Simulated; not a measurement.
# Vibrational modes of Mg₃Sb₂

Mg₃Sb₂, trigonal, space group P3̄m1 (No. 164), with a = 4.596 Å and c = 7.273 Å. Drawn are three of the zone-centre modes. The arrows give direction and relative size of each atom's displacement. Modes computed with PBE by linear response, at the computed lattice constants.

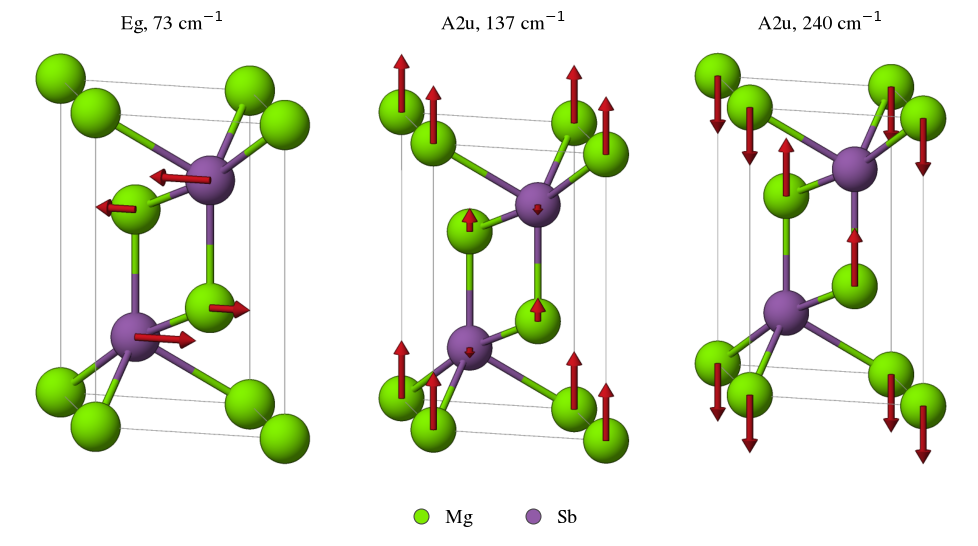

The Eg mode at 73 cm⁻¹ is twofold, so the motion can also point elsewhere; in it Sb has 92 % of the kinetic energy. The A2u mode at 137 cm⁻¹: Mg has 80 % of the kinetic energy. The A2u mode at 240 cm⁻¹: Mg has 97 % of the kinetic energy.

Measured cost: 60 s on 8 threads of Arm Neoverse V1, shared host (DFPT phonons, PBE, Mg3Sb2, 5 atoms, k-mesh 9×9×6, cutoff 420 eV).
